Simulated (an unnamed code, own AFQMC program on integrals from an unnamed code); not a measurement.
**GeNH (singlet): AFQMC on the coupled-cluster ladder at scale of all distances = 0.887, cc-pVDZ**

Aim: compute GeNH (singlet) with auxiliary-field quantum Monte Carlo on the same integrals as coupled cluster, and set the energies side by side.

Method: cc-pVDZ, frozen cores; program: unnamed code, Gaussian basis, and an in-house AFQMC program on its integrals; all values are calculated.

The runs, in order: PBE (unrestricted); r2SCAN (unrestricted); PBE0 (unrestricted); B3LYP (unrestricted); wB97M-V (unrestricted); B2PLYP (unrestricted); CCSD(T) on RHF; CCSDT(Q) on RHF; Phaseless AFQMC, CISD trial on RHF; Phaseless AFQMC, single-determinant trial on RHF; Free-projection AFQMC, CISD trial on RHF; Free-projection AFQMC, single-determinant trial on RHF; UHF; CCSD(T) on UHF; CCSDT(Q) on UHF; Phaseless AFQMC, CISD trial on UHF; Phaseless AFQMC, single-determinant trial on UHF; Free-projection AFQMC, CISD trial on UHF.

21 further runs of the same task are left out: 1 for a known fault of the program, 20 that didn't finish.

## Step 1: The system

The geometry derives from a PBE0/def2-TZVP stationary point (not a proven minimum). All distances are scaled together. No spin-orbit coupling is included. The filled d shell of Ge may be among the frozen orbitals whatever the setting's name suggests; the logs give the count.

3 atoms, charge 0, spin multiplicity 1.

Atoms are counted from 1 here; the program's logs count them from 0.

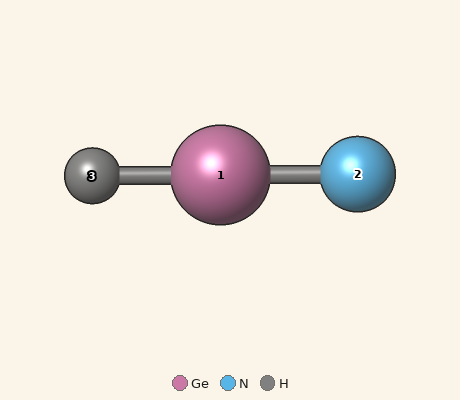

The geometry (germanium pink, nitrogen blue, hydrogen grey); atoms are numbered from 1 in the order of the file.

## Step 2: PBE (unrestricted)

in.yaml reads:

```yaml
crystal:
  periodic: [false, false, false]
  atoms:
    - {symbol: Ge, position_ang: [0.000000, 0.000000, 0.032064]}
    - {symbol: N, position_ang: [0.000000, 0.000000, -1.412123]}
    - {symbol: H, position_ang: [0.000000, 0.000000, 1.380058]}
basis:
  gaussian: {orbitals: cc-pVDZ}
magnetization: {spin_polarized: true, initial_magnetization: 0}
hamiltonian: {xc: {name: PBE}}
output: {orbitals: {seedname: orbitals}}
```

Command:

```sh
$ dft run in.yaml --threads 1 --pin off --events-out ev --progress --plain --max-ram 1382MiB
```

The program printed:

```text
Functional definition: PBE
  name "PBE"
  cite "Perdew, Burke & Ernzerhof, Phys. Rev. Lett. 77, 3865 (1996) doi:10.1103/PhysRevLett.77.3865"
  parent pbe
  parameter kappa = 0.804
  parameter beta = 0.06672455060314922
  exchange = pbe_x(kappa = kappa, mu = beta*pi^2/3)
  correlation = pbe_c(beta = beta)
512 factors; integrals over basis functions are off by at most 1.2e-3 eV
mean field evaluation 1: about -57989.5499 eV, gradient 6.3e1 eV
mean field evaluation 2: about -57852.3420 eV, gradient 1.2e2 eV
mean field evaluation 4: about -58007.5129 eV, gradient 1.1e1 eV
mean field evaluation 8: about -58008.2759 eV, gradient 5.3e-1 eV
mean field evaluation 16: about -58008.2713 eV, gradient 1.3e-5 eV
mean field -58008.27130431 eV, -2131.7646510149 hartree, gradient 2.8e-6 eV, S^2 0.000000; 0 other end points of the search recorded, 0 dependent functions left out
reference -58008.27132875 eV, -2131.7646519130 hartree; 20, 20 occupied and 26, 26 virtual orbitals, 512 factors
Total energy: -58008.27132875 eV, -2131.7646519130 hartree
```

It took 1.2 s on 1 thread of Arm Neoverse V1, shared host.

From the report: ⟨S²⟩ of the determinant 0.000 (pure singlet: 0.00).

## Step 3: r2SCAN (unrestricted)

in.yaml: that of step 2 with these lines changed.

```diff
@@ -9,3 +9,2 @@
 magnetization: {spin_polarized: true, initial_magnetization: 0}
-hamiltonian: {xc: {name: PBE}}
-output: {orbitals: {seedname: orbitals}}
+hamiltonian: {xc: {name: r2SCAN}}
```

Same command.

The program printed:

```text
Functional definition: r2SCAN
  name "r2SCAN"
  cite "Furness, Kaplan, Ning, Perdew & Sun, J. Phys. Chem. Lett. 11, 8208 (2020) doi:10.1021/acs.jpclett.0c02405"
  cite "Furness, Kaplan, Ning, Perdew & Sun, J. Phys. Chem. Lett. 11, 9248 (2020) doi:10.1021/acs.jpclett.0c03077"
  parent r2scan
  parameter k0 = 0.174
  parameter k1 = 0.065
  parameter a1 = 4.9479
  exchange = r2scan_x(k0 = k0, k1 = k1, a1 = a1)
  correlation = r2scan_c
512 factors; integrals over basis functions are off by at most 1.2e-3 eV
mean field evaluation 1: about -58001.3922 eV, gradient 5.7e1 eV
mean field evaluation 2: about -57877.3259 eV, gradient 1.1e2 eV
mean field evaluation 4: about -58016.9935 eV, gradient 7.1e0 eV
mean field evaluation 8: about -58017.3356 eV, gradient 2.1e-1 eV
mean field evaluation 16: about -58017.3304 eV, gradient 4.5e-5 eV
mean field -58017.33043689 eV, -2132.0975679967 hartree, gradient 4.5e-5 eV, S^2 0.000000; 0 other end points of the search recorded, 0 dependent functions left out
reference -58017.33044549 eV, -2132.0975683127 hartree; 20, 20 occupied and 26, 26 virtual orbitals, 512 factors
Total energy: -58017.33044549 eV, -2132.0975683127 hartree
```

Wall time 2.9 s (1 thread of Arm Neoverse V1, shared host).

From the report: ⟨S²⟩ of the determinant 0.000 (pure singlet: 0.00).

## Step 4: PBE0 (unrestricted)

in.yaml: that of step 3 with these lines changed.

```diff
@@ -9,2 +9,3 @@
 magnetization: {spin_polarized: true, initial_magnetization: 0}
-hamiltonian: {xc: {name: r2SCAN}}
+hamiltonian: {xc: {name: PBE0}}
+output: {orbitals: {seedname: orbitals}}
```

Launched as before.

The program printed:

```text
Functional definition: PBE0
  name "PBE0"
  cite "Adamo & Barone, J. Chem. Phys. 110, 6158 (1999) doi:10.1063/1.478522"
  cite "Perdew, Burke & Ernzerhof, Phys. Rev. Lett. 77, 3865 (1996) doi:10.1103/PhysRevLett.77.3865"
  parent pbe
  parameter a = 0.25
  parameter kappa = 0.804
  parameter beta = 0.06672455060314922
  exchange = (1 - a)*pbe_x(kappa = kappa, mu = beta*pi^2/3) + a*exact_x
  correlation = pbe_c(beta = beta)
512 factors; integrals over basis functions are off by at most 1.2e-3 eV
mean field evaluation 1: about -57995.5929 eV, gradient 5.4e1 eV
mean field evaluation 2: about -57891.3099 eV, gradient 1.1e2 eV
mean field evaluation 4: about -58009.3739 eV, gradient 2.2e0 eV
mean field evaluation 8: about -58009.4257 eV, gradient 2.8e-1 eV
mean field evaluation 16: about -58009.4261 eV, gradient 4.6e-5 eV
mean field -58009.42609568 eV, -2131.8070888148 hartree, gradient 4.6e-5 eV, S^2 0.000000; 0 other end points of the search recorded, 0 dependent functions left out
reference -58009.42611400 eV, -2131.8070894884 hartree; 20, 20 occupied and 26, 26 virtual orbitals, 512 factors
Total energy: -58009.42611400 eV, -2131.8070894884 hartree
```

Wall time 1.6 s (1 thread of Arm Neoverse V1, shared host).

From the report: ⟨S²⟩ of the determinant 0.000 (pure singlet: 0.00).

## Step 5: B3LYP (unrestricted)

in.yaml: that of step 4 with these lines changed.

```diff
@@ -9,3 +9,2 @@
 magnetization: {spin_polarized: true, initial_magnetization: 0}
-hamiltonian: {xc: {name: PBE0}}
-output: {orbitals: {seedname: orbitals}}
+hamiltonian: {xc: {name: B3LYP}}
```

Same command.

The program printed, cut to the lines that bear on the results:

```text
Functional definition: B3LYP
  name "B3LYP"
  cite "Stephens, Devlin, Chabalowski & Frisch, J. Phys. Chem. 98, 11623 (1994) doi:10.1021/j100096a001"
  cite "Becke, Phys. Rev. A 38, 3098 (1988) doi:10.1103/PhysRevA.38.3098"
  cite "Lee, Yang & Parr, Phys. Rev. B 37, 785 (1988) doi:10.1103/PhysRevB.37.785"
  cite "Vosko, Wilk & Nusair, Can. J. Phys. 58, 1200 (1980) doi:10.1139/p80-159"
[...]
512 factors; integrals over basis functions are off by at most 1.2e-3 eV
[...]
mean field -58019.60757318 eV, -2132.1812512120 hartree, gradient 3.4e-5 eV, S^2 0.000000; 0 other end points of the search recorded, 0 dependent functions left out
reference -58019.60774150 eV, -2132.1812573977 hartree; 20, 20 occupied and 26, 26 virtual orbitals, 512 factors
Total energy: -58019.60774150 eV, -2132.1812573977 hartree
```

Run time: 1.6 s. Hardware: 1 thread of Arm Neoverse V1, shared host.

From the report: ⟨S²⟩ of the determinant 0.000 (pure singlet: 0.00).

## Step 6: wB97M-V (unrestricted)

in.yaml: that of step 5 with these lines changed.

```diff
@@ -9,2 +9,3 @@
 magnetization: {spin_polarized: true, initial_magnetization: 0}
-hamiltonian: {xc: {name: B3LYP}}
+hamiltonian: {xc: {name: wB97M-V}}
+output: {orbitals: {seedname: orbitals}}
```

Launched as before.

The program printed, cut to the lines that bear on the results:

```text
Functional definition: wB97M-V
  name "wB97M-V"
  cite "Mardirossian & Head-Gordon, J. Chem. Phys. 144, 214110 (2016) doi:10.1063/1.4952647"
  cite "Becke, J. Chem. Phys. 107, 8554 (1997) doi:10.1063/1.475007"
  cite "Vydrov & Van Voorhis, J. Chem. Phys. 133, 244103 (2010) doi:10.1063/1.3521275"
  # Of w^i u^j: cxij and so on, Table III.
[...]
  gx(w, u) = 1 - cx + cx01*u + cx10*w
  gss(w, u) = css00 + css04*u^4 + css10*w + css20*w^2 + css43*w^4*u^3
  gos(w, u) = cos00 + cos10*w + (cos20 + cos21*u)*w^2 + (cos60 + cos61*u)*w^6
[...]
      + integral(e_c_pw_mod_opposite_spin*gos(b97_w_opposite, b97_u_opposite)) + vv10(b, c)
512 factors; integrals over basis functions are off by at most 1.2e-3 eV
132 factors; integrals over basis functions are off by at most 4.4e-6 eV
[...]
mean field -58014.71102158 eV, -2132.0013062594 hartree, gradient 1.1e-5 eV, S^2 0.000000; 0 other end points of the search recorded, 0 dependent functions left out
reference -58014.71105134 eV, -2132.0013073533 hartree; 20, 20 occupied and 26, 26 virtual orbitals, 512 factors
Total energy: -58014.71105134 eV, -2132.0013073533 hartree
```

Wall time 6.5 s (1 thread of Arm Neoverse V1, shared host).

From the report: ⟨S²⟩ of the determinant 0.000 (pure singlet: 0.00).

## Step 7: B2PLYP (unrestricted)

in.yaml: that of step 6 with these lines changed.

```diff
@@ -9,3 +9,3 @@
 magnetization: {spin_polarized: true, initial_magnetization: 0}
-hamiltonian: {xc: {name: wB97M-V}}
-output: {orbitals: {seedname: orbitals}}
+hamiltonian: {xc: {name: B2PLYP}}
+correlation: {electrons: outside_noble_gas}
```

The command is unchanged.

The program printed, cut to the lines that bear on the results:

```text
Functional definition: B2PLYP
  name "B2PLYP"
  cite "Grimme, J. Chem. Phys. 124, 034108 (2006) doi:10.1063/1.2148954"
  cite "Becke, Phys. Rev. A 38, 3098 (1988) doi:10.1103/PhysRevA.38.3098"
  cite "Lee, Yang & Parr, Phys. Rev. B 37, 785 (1988) doi:10.1103/PhysRevB.37.785"
[...]
512 factors; integrals over basis functions are off by at most 1.2e-3 eV
[...]
mean field -58003.10404041 eV, -2131.5747575691 hartree, gradient 1.6e-6 eV, S^2 0.000000; 4 other end points of the search recorded, 0 dependent functions left out
15 core orbitals not correlated: weight in the atoms' cores, before any rotation towards them, 0.979 or more for the frozen orbitals, at most 0.018 for the correlated occupied ones
reference -58003.10414733 eV, -2131.5747614984 hartree; 5, 5 occupied and 26, 26 virtual orbitals, 512 factors
second order -9.93740943 eV of doubles, -0.00000000 eV of singles
Total energy: -58005.78724788 eV, -2131.6733636248 hartree
```

Wall time 4 s (1 thread of Arm Neoverse V1, shared host).

From the report: ⟨S²⟩ of the determinant 0.000 (pure singlet: 0.00).

## Step 8: CCSD(T) on RHF

in.yaml: that of step 7 with these lines changed.

```diff
@@ -8,4 +8,3 @@
   gaussian: {orbitals: cc-pVDZ}
-magnetization: {spin_polarized: true, initial_magnetization: 0}
-hamiltonian: {xc: {name: B2PLYP}}
-correlation: {electrons: outside_noble_gas}
+magnetization: {spin_polarized: false}
+correlation: {method: ccsd_t, electrons: outside_noble_gas, hamiltonian_folder: ham}
```

The command is unchanged.

The program printed, cut to the lines that bear on the results:

```text
Functional definition: HF
  name "HF"
  cite "Fock, Z. Phys. 61, 126 (1930) doi:10.1007/BF01340294"
  parent pbe
[...]
512 factors; integrals over basis functions are off by at most 1.2e-3 eV
[...]
mean field -57964.38180925 eV, -2130.1517418208 hartree, gradient 2.0e-6 eV, S^2 0.000000; 0 other end points of the search recorded, 0 dependent functions left out; unrestricted orbitals would lower it
15 core orbitals not correlated: weight in the atoms' cores, before any rotation towards them, 0.984 or more for the frozen orbitals, at most 0.013 for the correlated occupied ones
reference -57964.38180925 eV, -2130.1517418208 hartree; 5, 5 occupied and 26, 26 virtual orbitals, 512 factors
second order -7.47126137 eV of doubles, -0.00000000 eV of singles
cycle   1  -6.96357136 eV  change    5.1e-1 eV  update   1.4e-1
[...]
cycle  11  -7.50472057 eV  change   -3.3e-6 eV  update   4.2e-6
perturbative correction -0.39323034 eV, -0.0144509484 hartree
Total energy: -57972.27976016 eV, -2130.4419861631 hartree
```

Wall time 0.78 s (1 thread of Arm Neoverse V1, shared host).

From the report: correlation -7.8980 eV; T1 0.026; largest double amplitude 0.11.

This run also writes the integrals to the folder ham.

## Step 9: CCSDT(Q) on RHF

in.yaml: that of step 8 with these lines changed.

```diff
@@ -9,2 +9,2 @@
 magnetization: {spin_polarized: false}
-correlation: {method: ccsd_t, electrons: outside_noble_gas, hamiltonian_folder: ham}
+correlation: {method: ccsdt_q, electrons: outside_noble_gas}
```

Same command.

The program printed, cut to the lines that bear on the results:

```text
Functional definition: HF
  name "HF"
  cite "Fock, Z. Phys. 61, 126 (1930) doi:10.1007/BF01340294"
  parent pbe
[...]
870 factors; integrals over basis functions are off by at most 1.5e-7 eV
[...]
mean field -57964.38190257 eV, -2130.1517452501 hartree, gradient 2.8e-6 eV, S^2 0.000000; 0 other end points of the search recorded, 0 dependent functions left out; unrestricted orbitals would lower it
15 core orbitals not correlated: weight in the atoms' cores, before any rotation towards them, 0.984 or more for the frozen orbitals, at most 0.013 for the correlated occupied ones
reference -57964.38190257 eV, -2130.1517452501 hartree; 5, 5 occupied and 26, 26 virtual orbitals, 870 factors
second order -7.47126909 eV of doubles, -0.00000000 eV of singles
cycle   1  -6.96356863 eV  change    5.1e-1 eV  update   1.6e-1
[...]
cycle  16  -7.90468682 eV  change   -2.6e-7 eV  update   4.3e-7
perturbative correction -0.06075703 eV, -0.0022327798 hartree
Total energy: -57972.34734642 eV, -2130.4444699125 hartree
```

It took 3.3 s on 1 thread of Arm Neoverse V1, shared host.

From the report: correlation -7.9654 eV; T1 0.026; largest double amplitude 0.12.

## Step 10: Phaseless AFQMC, CISD trial on RHF

It reads the integrals that the CCSD(T) run on this determinant wrote.

Command:

```sh
$ afqmc ham --method phaseless --trial cisd --walkers 100 --populations 1 --least-time 40 --time-step 0.005 --steps-per-block 50 --equilibration-blocks 28 --max-blocks 300 --target-error 0.00038 --factor-cut 1e-05 --seed 3869 --release-times 0.24,0.51,0.99,1.62,2.4 --release-step 0.03 --release-every 4 --taylor-order 6
```

The program printed:

```text
orbitals 31  electrons 5 5  factors 244 of 512
reference energy -2130.15174182 Eh
CCSD correlation -0.27579331 Eh in 12 cycles, weight of the determinant in the CISD state 0.8619
energy of the start -2130.427535 Eh
 block  time / (1/Eh)  mean weight  energy / Eh
     1     0.250  1.0003  -2130.423592
     2     0.500  0.9999  -2130.425579
     3     0.750  1.0004  -2130.434618
     4     1.000  0.9980  -2130.436093
     5     1.250  1.0006  -2130.435205
     6     1.500  1.0012  -2130.432599
     7     1.750  0.9993  -2130.436699
     8     2.000  0.9998  -2130.443694
     9     2.250  1.0006  -2130.458374
    10     2.500  0.9982  -2130.440526
    17     4.250  0.9994  -2130.447815
    25     6.250  0.9985  -2130.448866
    33     8.250  1.0005  -2130.427575
    41    10.250  0.9999  -2130.435058
    49    12.250  0.9999  -2130.440087
    57    14.250  0.9991  -2130.437469
    65    16.250  1.0001  -2130.442188
    73    18.250  0.9994  -2130.438951
    81    20.250  1.0003  -2130.433180
    89    22.250  0.9984  -2130.445138
    97    24.250  0.9985  -2130.451503
   105    26.250  1.0003  -2130.449769
   113    28.250  1.0010  -2130.444165
   121    30.250  1.0003  -2130.439459
   129    32.250  1.0018  -2130.450681
   137    34.250  0.9997  -2130.445110
   145    36.250  0.9991  -2130.457711
   153    38.250  0.9980  -2130.437927
   161    40.250  1.0011  -2130.436195
   169    42.250  0.9997  -2130.448331
   177    44.250  1.0008  -2130.433290
   185    46.250  0.9994  -2130.446864
   193    48.250  1.0012  -2130.452578
   201    50.250  1.0002  -2130.436009
   209    52.250  0.9997  -2130.447658
   217    54.250  1.0005  -2130.435864
   225    56.250  0.9990  -2130.437352
   233    58.250  1.0010  -2130.439838
   241    60.250  0.9994  -2130.459860
   249    62.250  1.0014  -2130.456322
   257    64.250  1.0012  -2130.441167
   265    66.250  1.0008  -2130.447667
   273    68.250  0.9990  -2130.440640
   281    70.250  0.9988  -2130.449698
   289    72.250  0.9994  -2130.432800
   297    74.250  1.0009  -2130.445513
   305    76.250  1.0004  -2130.438460
   313    78.250  0.9995  -2130.438341
   321    80.250  0.9980  -2130.436731
blocks merged  error / Eh  count
     1  0.000559  300
     2  0.000692  150
     4  0.000831  75
     8  0.000963  37
    16  0.000978  18
    32  0.000893  9
released: time / (1/Eh)  energy / Eh  error  mean overlap
  0.24  -2130.443297  0.001078  0.9939
  0.51  -2130.443916  0.000812  0.9916
  0.99  -2130.444013  0.000671  0.9834
  1.62  -2130.444199  0.000731  0.9773
  2.40  -2130.443821  0.001052  0.9930
energy -2130.442325 +/- 0.000978 Eh
```

Energy -57972.2890 ± 0.0266 eV. Caveats: constraint bias not in the error; error above the target.

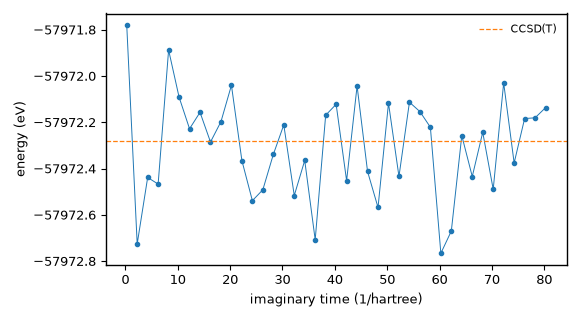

Block energies along the walk.

## Step 11: Phaseless AFQMC, single-determinant trial on RHF

It reads the integrals that the CCSD(T) run on this determinant wrote.

Command:

```sh
$ afqmc ham --method phaseless --trial hf --walkers 200 --populations 1 --least-time 40 --time-step 0.005 --steps-per-block 20 --equilibration-blocks 112 --max-blocks 600 --target-error 0.00114 --factor-cut 1e-05 --seed 5507 --taylor-order 6
```

The program printed:

```text
orbitals 31  electrons 5 5  factors 244 of 512
reference energy -2130.15174182 Eh
CCSD correlation -0.27579331 Eh in 12 cycles, weight of the determinant in the CISD state 0.8619
energy of the start -2130.151742 Eh
 block  time / (1/Eh)  mean weight  energy / Eh
     1     0.100  1.0013  -2130.215874
     2     0.200  1.0033  -2130.255748
     3     0.300  1.0019  -2130.286261
     4     0.400  1.0018  -2130.305236
     5     0.500  1.0027  -2130.329590
     6     0.600  1.0005  -2130.359433
     7     0.700  1.0000  -2130.373856
     8     0.800  1.0010  -2130.382793
     9     0.900  1.0018  -2130.386609
    10     1.000  1.0009  -2130.372378
    18     1.800  1.0025  -2130.395072
    35     3.500  1.0010  -2130.452359
    52     5.200  1.0003  -2130.400617
    69     6.900  1.0002  -2130.448626
    86     8.600  1.0022  -2130.449673
   103    10.300  0.9997  -2130.430107
   120    12.000  1.0007  -2130.457643
   137    13.700  1.0000  -2130.400830
   154    15.400  1.0003  -2130.433923
   171    17.100  1.0020  -2130.485551
   188    18.800  1.0007  -2130.525897
   205    20.500  1.0008  -2130.442926
   222    22.200  0.9998  -2130.474356
   239    23.900  0.9985  -2130.453645
   256    25.600  1.0004  -2130.416003
   273    27.300  1.0027  -2130.444423
   290    29.000  0.9996  -2130.470986
   307    30.700  1.0005  -2130.491636
   324    32.400  0.9992  -2130.432758
   341    34.100  0.9992  -2130.457722
   358    35.800  0.9995  -2130.409427
   375    37.500  0.9996  -2130.485212
   392    39.200  1.0007  -2130.461192
   409    40.900  1.0002  -2130.429216
   426    42.600  0.9990  -2130.400704
   443    44.300  0.9998  -2130.424237
   460    46.000  0.9999  -2130.412652
   477    47.700  1.0016  -2130.476467
   494    49.400  1.0004  -2130.400497
   511    51.100  1.0013  -2130.432705
   528    52.800  0.9991  -2130.390385
   545    54.500  0.9996  -2130.471752
   562    56.200  1.0013  -2130.415401
   579    57.900  1.0001  -2130.490525
   596    59.600  1.0017  -2130.498215
   613    61.300  1.0005  -2130.434879
   630    63.000  1.0006  -2130.480274
   647    64.700  1.0001  -2130.426714
   664    66.400  1.0001  -2130.430099
   681    68.100  1.0013  -2130.448168
   698    69.800  0.9995  -2130.428843
blocks merged  error / Eh  count
     1  0.001193  600
     2  0.001590  300
     4  0.002045  150
     8  0.002656  75
    16  0.003382  37
    32  0.003808  18
    64  0.002931  9
energy -2130.445992 +/- 0.003808 Eh
```

Energy -57972.3888 ± 0.1036 eV. The run doesn't count as converged. Caveats: constraint bias not in the error; error above the target.

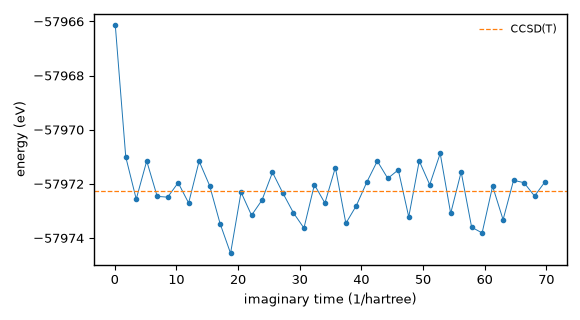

Block energies along the walk.

## Step 12: Free-projection AFQMC, CISD trial on RHF

It reads the integrals that the CCSD(T) run on this determinant wrote.

Command:

```sh
$ afqmc ham --method free --trial cisd --walkers 100 --time-step 0.03 --max-blocks 80 --target-error 0.00038 --factor-cut 1e-05 --seed 8633 --times 0,0.21,0.42,0.81,1.2,1.8,2.4,3 --taylor-order 8
```

The program printed:

```text
orbitals 31  electrons 5 5  factors 244 of 512
reference energy -2130.15174182 Eh
CCSD correlation -0.27579331 Eh in 12 cycles, weight of the determinant in the CISD state 0.8619
repeat  energy at the last time / Eh  error
    10  -2130.441413  0.002512
    20  -2130.442746  0.001773
    30  -2130.442794  0.001447
    40  -2130.443383  0.001345
    50  -2130.444256  0.001180
    60  -2130.444070  0.001069
    70  -2130.443935  0.000950
    80  -2130.444050  0.000898
time / (1/Eh)  energy / Eh  error  mean overlap
  0.00  -2130.427281  0.000479  1.1598
  0.21  -2130.434710  0.000578  1.1697
  0.42  -2130.438180  0.000545  1.1647
  0.81  -2130.440985  0.000452  1.1618
  1.20  -2130.442797  0.000585  1.1606
  1.80  -2130.443875  0.000626  1.1590
  2.40  -2130.443602  0.000735  1.1769
  3.00  -2130.444050  0.000898  1.1945
energy -2130.444050 +/- 0.000898 Eh
```

Energy -57972.3359 ± 0.0244 eV. Caveats: remainder of the start not in the error; error above the target.

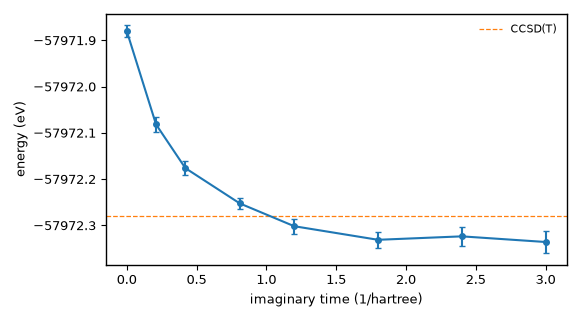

Energy against projection time, with error bars.

## Step 13: Free-projection AFQMC, single-determinant trial on RHF (settings varied)

It reads the integrals that the CCSD(T) run on this determinant wrote.

Command:

```sh
$ afqmc ham --method free --trial hf --walkers 200 --time-step 0.02 --max-blocks 120 --target-error 0.00076 --factor-cut 1e-05 --seed 9141 --times 0.0,0.4,0.8,1.6,2.4 --taylor-order 6
```

The program printed:

```text
orbitals 31  electrons 5 5  factors 244 of 512
reference energy -2130.15174182 Eh
CCSD correlation -0.27579331 Eh in 12 cycles, weight of the determinant in the CISD state 0.8619
Error: the cluster equations did not converge
```

Hardware: 1 thread of Arm Neoverse V1, shared host.

No energy. The run doesn't count as converged.

(Continued in part 2 of 2.)
